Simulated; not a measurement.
**Geometry relaxation, with input and output: ScPt**

System: ScPt (2 atoms in the cell).
Method: DFT r2SCAN, scalar-relativistic, plane waves, PAW, no spin polarisation.

The structure was made by swapping elements on the sites of another compound; it need not be a known phase. It belongs to a series of runs on one base structure; here: Pd -> Pt on all its sites, cell and atoms relaxed. Figures and captions count atoms from 1; the log counts them from 0 in places.

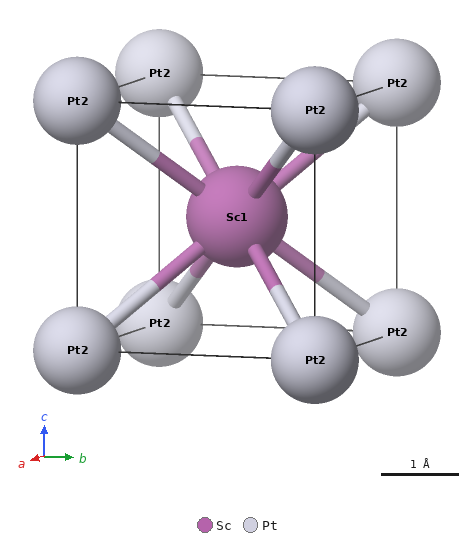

**Figure 1.** The input geometry (ball-and-stick view of the cell of the calculation, seen slightly off an axis; atoms are numbered from 1 in the order of the input). An atom can appear more than once, as a periodic image. Near neighbours in the periodic cell (some may lie outside the picture): Sc has 8 Pt at 2.83 Å; Pt has 8 Sc at 2.83 Å.

## Summary

```json
{"quantity": "outcome", "value": "converged"}
{"quantity": "space group (tolerance 0.01 Å)", "value": "Pm-3m (221)"}
{"quantity": "electrons treated", "value": "29"}
{"quantity": "free energy", "value": "−14680.0007 eV"}
{"quantity": "Fermi energy", "value": "16.854 eV"}
{"quantity": "gap on the k-point mesh", "value": "none (metallic)"}
{"quantity": "pressure", "value": "−0.06 GPa"}
{"quantity": "final volume", "value": "35.48 Å³"}
{"quantity": "largest force (length of the vector) at the end", "value": "under 0.001 eV/Å"}
{"quantity": "final cell", "value": "a = 3.286 Å, b = 3.286 Å, c = 3.286 Å, α = 90.00°, β = 90.00°, γ = 90.00°"}
{"quantity": "hardware", "value": "1 thread of Arm Neoverse V1, 24 GiB of memory available, shared host"}
{"quantity": "wall time", "value": "29 s"}
{"quantity": "peak memory", "value": "0.43 GiB"}
```

Spin–orbit coupling is left out, which matters for Pt.

## Input file
```yaml
crystal:
  lattice:
    - [3.2734578148, 0.0, 0.0]
    - [0.0, 3.2734578148, 0.0]
    - [0.0, 0.0, 3.2734578148]
  atoms:
    - { symbol: Sc, position: [0.5, 0.5, 0.5] }
    - { symbol: Pt, position: [0.0, 0.0, 0.0] }
basis:
  ecutwfc: 500
kpoints:
  mp_grid: { grid: [12, 12, 12] }
hamiltonian:
  xc: r2scan
scf:
  occupations: { method: gaussian, width: 0.1 }
output:
  forces: true
  stress: true
  eigenvalues: true
relax:
  adjacent_minimum: "off"
  f_tol: 0.01
  max_steps: 60
  cell: { stress_tol: 0.1 }
```

Run as:
```bash
dft run input.yaml --threads 1 --pin off --max-ram 2560MiB --backend cpu --events-out ev --progress --plain --runs-dir out
```

## Output
```
Engine: dft, aarch64-unknown-linux-gnu
Pseudopotentials: kind: paw
Pseudopotential: Sc, paw, valence charge 11, recommended cutoff 500 eV (meta_gga), Sc.paw
Pseudopotential: Pt, paw, valence charge 18, recommended cutoff 500 eV (meta_gga), Pt.paw
Functional definition: r2SCAN
  parameter k0 = 0.174
  parameter k1 = 0.065
  parameter a1 = 4.9479
  exchange = r2scan_x(k0 = k0, k1 = k1, a1 = a1)
  correlation = r2scan_c
Crystal: 2 atoms, lattice volume = 35.077 Å³
Basis set: ecut = 500 eV, 895 PW (Γ), exchange–correlation on 96×96×96 points (64 copies of the dense FFT grid, shifted against one another)
Bands: 19, of which v1, the nominal top of the filled ones, is band 15 counted from 1 (14 counted from 0)
Symmetry: 48 space group operations
Space group: Pm-3m (ITA 221), of the structure as read, at distance tolerance 3.3e-5 Å
k-points: 84 of 1728
Non-local potential: Sc, projectors of the file, l = 0: 3, l = 1: 2, l = 2: 3, l = 3: 1
Non-local potential: Pt, projectors of the file, l = 0: 3, l = 1: 2, l = 2: 2, l = 3: 1
PAW form: soft (Blöchl's): semilocal exchange-correlation on the pseudo side does not see the compensation charge
PAW frozen core: Sc, regenerated for the run's functional (the file was generated under x = pbe(κ = 0.804, μ = 0.2195149727645171), c = pbe(β = 0.06672455060314922))
PAW frozen core: Pt, regenerated for the run's functional (the file was generated under x = pbe(κ = 0.804, μ = 0.2195149727645171), c = pbe(β = 0.06672455060314922))
PAW one-centre angular grid: Sc, 590 points (default); XC on 160 Gauss nodes
PAW one-centre angular grid: Pt, 590 points (default); XC on 160 Gauss nodes
Initial density: superposition of atomic densities (neutral atoms: chi_scale 0, normalization atom), corrected by the library's trained network
Initial wavefunctions: pseudopotential atomic-orbital guess
Functional: x = r2scan, c = r2scan; τ floored in thin density (d = 2e-4 eV/Å³)
SCF iter   1: F=—  HF=-14680.006107 eV  |F-HF|=—  |Δ(HF+E_count)|=         —  Δρ=2.03e-2  dr2=2.60e-1  dr2_τ=2.98e-2  ethr=1.77e-3  ⟨swp⟩=4.7  Hψ=6302  notcnv=0
preconditioner: auto → none  [metal: Δε(μ)=0.044 eV  Ē_g=6.289 eV  σ=0.100 eV  W_gap=0.24  n_scr=6 (ndim 8)  ℏωp=22.6 eV  f_vac=0.000  D(μ)=1.34/eV (n_scr^D=6)  sad-step TF]
SCF iter   2: F=—  HF=-14679.997674 eV  |F-HF|=—  |Δ(HF+E_count)|=   8.43e-3  Δρ=5.47e-3  dr2=1.69e-2  dr2_τ=6.82e-3  ethr=8.96e-4  ⟨swp⟩=2.0  Hψ=2593  notcnv=0  defer=35
SCF iter   3: F=—  HF=-14679.998073 eV  |F-HF|=—  |Δ(HF+E_count)|=   4.00e-4  Δρ=2.65e-3  dr2=1.97e-3  dr2_τ=3.12e-4  ethr=5.84e-5  ⟨swp⟩=2.0  Hψ=2622  notcnv=0  defer=35
SCF iter   4: F=—  HF=-14679.998596 eV  |F-HF|=—  |Δ(HF+E_count)|=   5.23e-4  Δρ=1.41e-3  dr2=6.91e-4  dr2_τ=5.29e-5  ethr=6.81e-6  ⟨swp⟩=2.5  Hψ=2391  notcnv=0  defer=35
SCF iter   5: F=—  HF=-14679.998608 eV  |F-HF|=—  |Δ(HF+E_count)|=   1.16e-5  Δρ=2.65e-4  dr2=1.85e-5  dr2_τ=2.66e-6  ethr=2.38e-6  ⟨swp⟩=2.1  Hψ=2108  notcnv=0  defer=35
SCF iter   6: F=—  HF=-14679.998640 eV  |F-HF|=—  |Δ(HF+E_count)|=   3.17e-5  Δρ=4.70e-5  dr2=8.04e-7  dr2_τ=9.68e-8  ethr=6.38e-8  ⟨swp⟩=2.4  Hψ=2431  notcnv=0  defer=35
SCF iter   7: F=-14679.998640 eV  HF=-14679.998640 eV  |F-HF|=9.86e-9  |Δ(HF+E_count)|=   5.23e-7  Δρ=1.05e-5  dr2=3.84e-8  dr2_τ=1.38e-9  ethr=3.45e-10  ⟨swp⟩=6.5  Hψ=6560  notcnv=0
SCF 1 converged in 7 iterations: F = -14679.998640 eV  dr2 = 3.84e-8
  greatest PAW one-centre occupation: 1.000 electrons in one spin orbital (limit 2), on the Pt atom at site 1 (counted from 0), in its partial waves of l = 0
relax step   1: F+E_penalty+E_count = -14679.99864013 eV  Δ(F+E_penalty+E_count) = +0.000e0 eV  max|allowed force component| = 2.130e-29 eV/Å  Δτ_max = 0.0000 Å  P = +1.707 GPa  Ω = 35.077 Å³  (7 SCF iters, dr2 threshold 1.00e-7 eV, accepted)
Crystal: 2 atoms, lattice volume = 36.245 Å³
Basis set: ecut = 500 eV, 925 PW (Γ), exchange–correlation on 96×96×96 points (64 copies of the dense FFT grid, shifted against one another)
Initial density: handed on by an earlier stage of this run
Initial wavefunctions: those handed on with the density
iter 1 solved again at ethr=9.85e-5 eV; its pass at ethr=3.10e-3 eV (dr2=2.86e-2 eV) is discarded
SCF iter   1: F=—  HF=-14679.946968 eV  |F-HF|=—  |Δ(HF+E_count)|=         —  Δρ=6.93e-3  dr2=3.17e-2  dr2_τ=3.96e-2  ethr=9.85e-5  ⟨swp⟩=1.0  Hψ=8268  notcnv=0
preconditioner: auto → none  [metal: Δε(μ)=0.031 eV  Ē_g=5.801 eV  σ=0.100 eV  W_gap=0.17  n_scr=6 (ndim 8)  ℏωp=22.2 eV  f_vac=0.000  D(μ)=1.43/eV (n_scr^D=6)]
SCF iter   2: F=—  HF=-14680.007076 eV  |F-HF|=—  |Δ(HF+E_count)|=   6.01e-2  Δρ=1.20e-2  dr2=8.82e-2  dr2_τ=1.08e-2  ethr=9.85e-5  ⟨swp⟩=2.0  Hψ=3109  notcnv=0  recentre
SCF iter   3: F=—  HF=-14679.992263 eV  |F-HF|=—  |Δ(HF+E_count)|=   1.48e-2  Δρ=1.14e-3  dr2=2.37e-4  dr2_τ=3.43e-5  ethr=9.85e-5  ⟨swp⟩=2.2  Hψ=2696  notcnv=0  defer=26
SCF iter   4: F=—  HF=-14679.992281 eV  |F-HF|=—  |Δ(HF+E_count)|=   1.74e-5  Δρ=3.62e-4  dr2=2.46e-5  dr2_τ=8.70e-6  ethr=8.16e-7  ⟨swp⟩=2.1  Hψ=2860  notcnv=0  defer=26
SCF iter   5: F=—  HF=-14679.992305 eV  |F-HF|=—  |Δ(HF+E_count)|=   2.47e-5  Δρ=2.04e-4  dr2=1.50e-5  dr2_τ=7.81e-7  ethr=8.48e-8  ⟨swp⟩=2.2  Hψ=2403  notcnv=0  defer=26
SCF iter   6: F=—  HF=-14679.992301 eV  |F-HF|=—  |Δ(HF+E_count)|=   3.85e-6  Δρ=5.42e-5  dr2=9.42e-7  dr2_τ=8.72e-8  ethr=5.18e-8  ⟨swp⟩=2.6  Hψ=2539  notcnv=0  defer=26
SCF iter   7: F=-14679.992301 eV  HF=-14679.992301 eV  |F-HF|=6.03e-8  |Δ(HF+E_count)|=   2.05e-7  Δρ=1.61e-5  dr2=8.34e-8  dr2_τ=6.12e-9  ethr=6.90e-10  ⟨swp⟩=5.8  Hψ=7009  notcnv=0
SCF 2 converged in 7 iterations: F = -14679.992301 eV  dr2 = 8.34e-8
relax step   2: F+E_penalty+E_count = -14679.99230107 eV  Δ(F+E_penalty+E_count) = +6.339e-3 eV  max|allowed force component| = 4.312e-29 eV/Å  Δτ_max = 0.0000 Å  P = -3.115 GPa  Ω = 36.245 Å³  energy of the carried Pulay correction = -6.818e-4 eV  (7 SCF iters, dr2 threshold 2.00e-7 eV, rejected (line search))
Crystal: 2 atoms, lattice volume = 35.482 Å³
iter 1 solved again at ethr=4.70e-5 eV; its pass at ethr=3.10e-3 eV (dr2=1.36e-2 eV) is discarded
SCF iter   1: F=—  HF=-14679.982628 eV  |F-HF|=—  |Δ(HF+E_count)|=         —  Δρ=4.42e-3  dr2=1.29e-2  dr2_τ=1.64e-2  ethr=4.70e-5  ⟨swp⟩=1.0  Hψ=8232  notcnv=0
preconditioner: auto → none  [metal: Δε(μ)=0.016 eV  Ē_g=5.824 eV  σ=0.100 eV  W_gap=0.09  n_scr=6 (ndim 8)  ℏωp=22.5 eV  f_vac=0.000  D(μ)=1.50/eV (n_scr^D=18)]
SCF iter   2: F=—  HF=-14680.006205 eV  |F-HF|=—  |Δ(HF+E_count)|=   2.36e-2  Δρ=7.32e-3  dr2=3.20e-2  dr2_τ=4.01e-3  ethr=4.43e-5  ⟨swp⟩=2.0  Hψ=3084  notcnv=0  recentre
SCF iter   3: F=—  HF=-14680.000426 eV  |F-HF|=—  |Δ(HF+E_count)|=   5.78e-3  Δρ=6.80e-4  dr2=6.65e-5  dr2_τ=1.41e-5  ethr=4.43e-5  ⟨swp⟩=2.0  Hψ=2349  notcnv=0
SCF iter   4: F=—  HF=-14680.000475 eV  |F-HF|=—  |Δ(HF+E_count)|=   4.92e-5  Δρ=4.79e-4  dr2=9.28e-5  dr2_τ=8.70e-6  ethr=2.29e-7  ⟨swp⟩=2.0  Hψ=3132  notcnv=0
SCF iter   5: F=—  HF=-14680.000455 eV  |F-HF|=—  |Δ(HF+E_count)|=   2.00e-5  Δρ=1.99e-4  dr2=1.88e-5  dr2_τ=1.11e-6  ethr=2.29e-7  ⟨swp⟩=2.4  Hψ=2364  notcnv=0
SCF iter   6: F=—  HF=-14680.000451 eV  |F-HF|=—  |Δ(HF+E_count)|=   4.35e-6  Δρ=2.53e-5  dr2=1.77e-7  dr2_τ=1.95e-8  ethr=6.49e-8  ⟨swp⟩=2.1  Hψ=2113  notcnv=0
SCF iter   7: F=—  HF=-14680.000455 eV  |F-HF|=—  |Δ(HF+E_count)|=   4.49e-6  Δρ=5.36e-6  dr2=1.39e-8  dr2_τ=1.12e-9  ethr=6.11e-10  ⟨swp⟩=2.8  Hψ=2775  notcnv=0
SCF iter   8: F=—  HF=-14680.000455 eV  |F-HF|=—  |Δ(HF+E_count)|=   1.65e-9  Δρ=9.46e-7  dr2=3.68e-10  dr2_τ=2.85e-11  ethr=4.80e-11  ⟨swp⟩=2.1  Hψ=1979  notcnv=0
SCF iter   9: F=-14680.000455 eV  HF=-14680.000455 eV  |F-HF|=3.64e-12  |Δ(HF+E_count)|=  5.09e-11  Δρ=2.39e-8  dr2=1.73e-13  dr2_τ=4.08e-14  ethr=1.00e-12  ⟨swp⟩=4.5  Hψ=5783  notcnv=0
SCF 3 converged in 9 iterations: F = -14680.000455 eV  dr2 = 1.73e-13
relax step   3: F+E_penalty+E_count = -14680.00045504 eV  Δ(F+E_penalty+E_count) = -1.815e-3 eV  max|allowed force component| = 1.657e-29 eV/Å  Δτ_max = 0.0000 Å  P = -0.063 GPa  Ω = 35.482 Å³  energy of the carried Pulay correction = -2.388e-4 eV  (9 SCF iters, accepted)
Initial wavefunctions: pseudopotential atomic-orbital guess (no wavefunctions were taken with the density)
iter 1 solved again at ethr=4.83e-9 eV; its pass at ethr=3.10e-3 eV (dr2=1.40e-6 eV) is discarded
SCF iter   1: F=—  HF=-14680.000688 eV  |F-HF|=—  |Δ(HF+E_count)|=         —  Δρ=3.33e-5  dr2=4.67e-8  dr2_τ=5.07e-7  ethr=4.83e-9  ⟨swp⟩=3.8  Hψ=11540  notcnv=0
preconditioner: auto → none  [metal: Δε(μ)=0.020 eV  Ē_g=5.866 eV  σ=0.100 eV  W_gap=0.11  n_scr=6 (ndim 8)  ℏωp=22.5 eV  f_vac=0.000  D(μ)=1.46/eV (n_scr^D=18)]
SCF iter   2: F=—  HF=-14680.000689 eV  |F-HF|=—  |Δ(HF+E_count)|=   4.38e-7  Δρ=1.62e-5  dr2=1.09e-8  dr2_τ=1.56e-8  ethr=1.61e-10  ⟨swp⟩=2.4  Hψ=2811  notcnv=0
SCF iter   3: F=—  HF=-14680.000689 eV  |F-HF|=—  |Δ(HF+E_count)|=   2.05e-8  Δρ=4.43e-6  dr2=1.16e-8  dr2_τ=8.92e-10  ethr=3.76e-11  ⟨swp⟩=2.0  Hψ=2407  notcnv=0
SCF iter   4: F=—  HF=-14680.000689 eV  |F-HF|=—  |Δ(HF+E_count)|=   2.01e-9  Δρ=1.25e-6  dr2=3.06e-10  dr2_τ=1.78e-10  ethr=3.76e-11  ⟨swp⟩=2.1  Hψ=2103  notcnv=0
SCF iter   5: F=-14680.000689 eV  HF=-14680.000689 eV  |F-HF|=1.82e-11  |Δ(HF+E_count)|=  1.27e-10  Δρ=3.01e-7  dr2=1.04e-11  dr2_τ=6.89e-12  ethr=1.00e-12  ⟨swp⟩=4.0  Hψ=4908  notcnv=0
SCF 4 converged in 5 iterations: F = -14680.000689 eV  dr2 = 1.04e-11
relax step   4: F+E_penalty+E_count = -14680.00068865 eV  Δ(F+E_penalty+E_count) = -2.336e-4 eV  max|allowed force component| = 1.288e-29 eV/Å  Δτ_max = 0.0000 Å  P = -0.059 GPa  Ω = 35.482 Å³  stress off target by 5.92e-2 GPa  SCF on the basis re-selected at this cell (its energy is not comparable with the rows above)  (5 SCF iters)
```

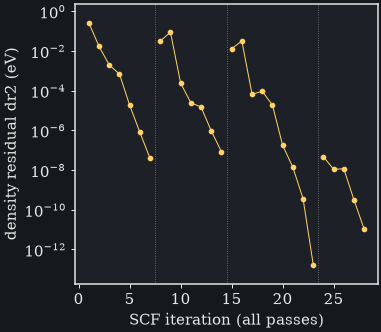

**Figure 2.** Convergence of the self-consistent field: density residual dr2 against the SCF iteration. The dotted lines part the SCF passes of the relaxation: geometry steps, rejected trials and re-solves on a re-selected basis. The passes take 7, 7, 9 and 5 iterations.

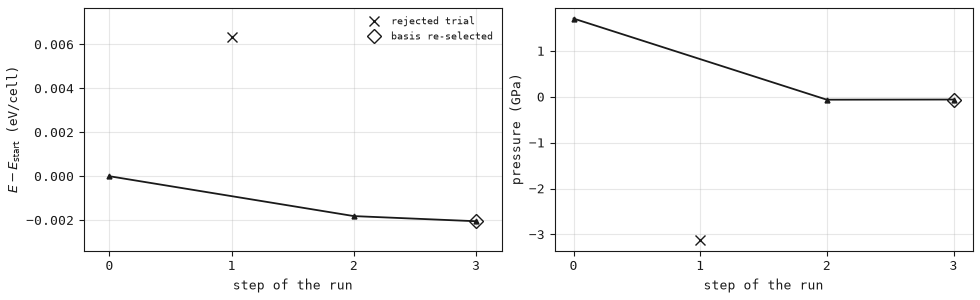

**Figure 3.** Progress of the relaxation, step by step (the first geometry is step 0 here and step 1 in the log). After 2 geometry steps the energy has fallen by 1.8 meV per cell of the calculation. All forces vanish by symmetry, so only the cell relaxes. The pressure goes from 1.71 to −0.06 GPa. The line search rejected the trial step at point 1 (counted from 0) and went back. No atom moves by more than 0.005 Å relative to the cell. The volume changes by +1.2 %, with a = b = c 3.273 → 3.286 Å (+0.4 %). Distances before and after: Sc1–Pt2 2.835 → 2.846 Å. The space group stays Pm-3m (No. 221). A last SCF at the same geometry on a re-selected plane-wave basis shifts the energy by −0.2 meV per cell of the calculation. (Atoms are counted from 1 in the order of the input.)

```
basis re-selected at this cell: Δ(F+E_penalty+E_count) = -2.336e-4 eV, ΔP = +0.004 GPa vs the last step (what re-selecting the basis moved, of the pressure what is left beyond the Pulay correction that the steps carried, after the strain that the cell walked since its last selection, with what the two solves' SCF thresholds leave and, on support functions, any second-order correction that the steps lacked; it is no measure of the basis error at this ecutwfc). This SCF's stress stands 5.92e-2 GPa from its target on what of the cell is left free (relax.cell.stress_tol is 1.00e-1 GPa) and its largest allowed force component is 1.29e-29 eV/Å (relax.f_tol is 1.00e-2 eV/Å): within both
SCF converged after 5 iterations
Free energy (F): -14680.000689 eV
Harris-Foulkes:  -14680.000689 eV  (|F-HF|=1.82e-11)
Internal energy: -14679.993405 eV  (E = F + TS)
E sigma→0 (E₀):  -14679.997047 eV
Entropy (-TS):   -0.007284 eV (-3.642 meV/atom)
Fermi energy:    16.853704 eV
--- Per-component energies (eV) ---
  E_band       = -368.790772
  E_kinetic    = 901.534970
  E_local      = -2526.772560  (includes V_loc(G=0)·N_el)
  E_nonlocal   = 280.830465
  E_hartree    = 923.514215
  E_xc         = -352.780146
  E_vxc        = -483.506798  (∫ρ·V_xc dr)
  E_paw        = -10443.616838  (= ΣΔE_a)
  E_vpaw       = -419.585493  (= ΣTr[D̂ρ^β])
  E_aug_tail   = 0.000163  (compensation charges beyond the density's cutoff)
  E_vtau       = 31.679976  (kinetic-family band-sum trace: ∫τ·v_τ [+ j·A + Jᵃ·Aᵃ] dr)
  E_ewald      = -3462.233687
  E_core_change = -0.469986  (= ΣΔE_core)
  E_smearing   = -0.007284  (= −TS)
  E_closure    = 0.000000  (closes the sum)
  Σ components = -14680.000689   (vs F -14680.000689, Δ=0.00e0)
--- Forces (eV/Å), atoms counted from 1 ---
  atom   1  Sc    -0.00000000     0.00000000    -0.00000000
  atom   2  Pt    -0.00000000    -0.00000000     0.00000000
  max |Σ_I F_I| component: 2.47e-29 eV/Å
--- Stress (GPa, compression-positive) ---
       -0.059206       0.000000       0.000000
        0.000000      -0.059206       0.000000
        0.000000       0.000000      -0.059206
  P = ⅓ Tr σ = -0.0592 GPa (-0.592 kbar)
--- Band table (eV; the first three rows and the last of 84) ---
  k-point 0: bands = ["-83.8085", "-37.4112", "-37.4112", "-37.4112", "-35.2318", "-12.7650", "-12.7650", "-12.7650", "8.4236", "11.4833", "11.4833", "13.9070", "13.9070", "13.9070", "18.5252", "18.5252", "20.4447", "20.4447", "20.4447"]
  k-point 1: bands = ["-83.8084", "-37.4146", "-37.4110", "-37.4110", "-35.2296", "-12.7805", "-12.7644", "-12.7644", "8.5541", "11.5288", "11.5648", "13.8755", "13.8755", "13.9307", "18.4293", "18.5446", "20.1766", "20.1766", "20.3975"]
  k-point 2: bands = ["-83.8083", "-37.4238", "-37.4103", "-37.4103", "-35.2237", "-12.8223", "-12.7624", "-12.7624", "8.9311", "11.6588", "11.7984", "13.7912", "13.7912", "13.9971", "18.1636", "18.5436", "19.6085", "19.6085", "20.2673"]
  k-point 83: bands = ["-83.8057", "-37.4439", "-37.4439", "-37.4439", "-35.1760", "-12.9342", "-12.9342", "-12.9342", "12.3300", "12.3300", "12.3300", "15.2706", "15.2706", "15.4442", "15.4442", "15.4442", "20.0020", "20.7156", "20.7156"]
--- Relaxed structure (3 steps of the walk, 2 accepted, 1 SCFs on fresh bases) ---
  F+E_penalty+E_count = -14680.00068865 eV   max|allowed force component| = 1.288e-29 eV/Å   (the final SCF, on the basis selected at the relaxed cell)
  cell:  # Å, volume = 35.4816 Å³
    - [3.286000278389276, -1.925929944387236e-34, -6.419766481290786e-35]
    - [-1.2839532962581572e-34, 3.286000278389276, 0.0]
    - [0.0, 0.0, 3.286000278389276]
  atoms:
    - { symbol: Sc, position: [0.49999999999999994, 0.49999999999999994, 0.49999999999999994] }
    - { symbol: Pt, position: [-4.6821137832470005e-47, -4.6816763546921983e-97, 4.4591559840447614e-48] }
```

## Trajectory as extended XYZ (Å, eV, eV/Å), 4 frames, from step=1 to step=4
```
2
Lattice="3.2735 0.0000 0.0000 0.0000 3.2735 0.0000 0.0000 0.0000 3.2735" Properties=species:S:1:pos:R:3:forces:R:3 step=1 energy=-14679.99864 pressure_GPa=1.71
Sc    1.6367    1.6367    1.6367    0.0000   0.0000   0.0000
Pt    0.0000    0.0000    0.0000    0.0000   0.0000   0.0000
2
Lattice="3.3094 0.0000 0.0000 0.0000 3.3094 0.0000 0.0000 0.0000 3.3094" Properties=species:S:1:pos:R:3:forces:R:3 step=2 energy=-14679.99230 pressure_GPa=-3.12 accepted=F
Sc    1.6547    1.6547    1.6547    0.0000   0.0000   0.0000
Pt    0.0000    0.0000    0.0000    0.0000   0.0000   0.0000
2
Lattice="3.2860 0.0000 0.0000 0.0000 3.2860 0.0000 0.0000 0.0000 3.2860" Properties=species:S:1:pos:R:3:forces:R:3 step=3 energy=-14680.00045 pressure_GPa=-0.06
Sc    1.6430    1.6430    1.6430    0.0000   0.0000   0.0000
Pt    0.0000    0.0000    0.0000    0.0000   0.0000   0.0000
2
Lattice="3.2860 0.0000 0.0000 0.0000 3.2860 0.0000 0.0000 0.0000 3.2860" Properties=species:S:1:pos:R:3:forces:R:3 step=4 energy=-14680.00069 pressure_GPa=-0.06
Sc    1.6430    1.6430    1.6430    0.0000   0.0000   0.0000
Pt    0.0000    0.0000    0.0000    0.0000   0.0000   0.0000
```

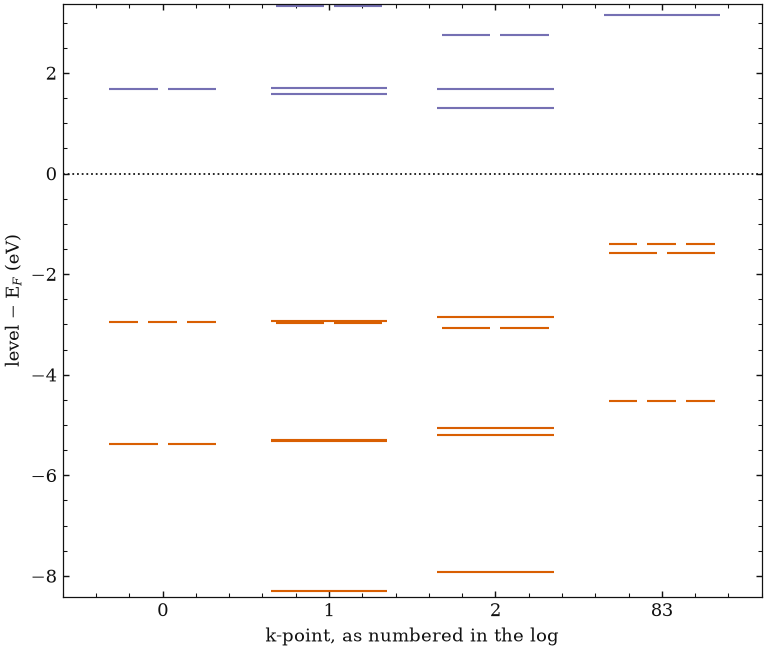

**Figure 4.** Kohn–Sham levels near the Fermi level (dotted) at the few k-points that the log prints; levels within 0.02 eV of each other stand side by side. The system is metallic on the full mesh.
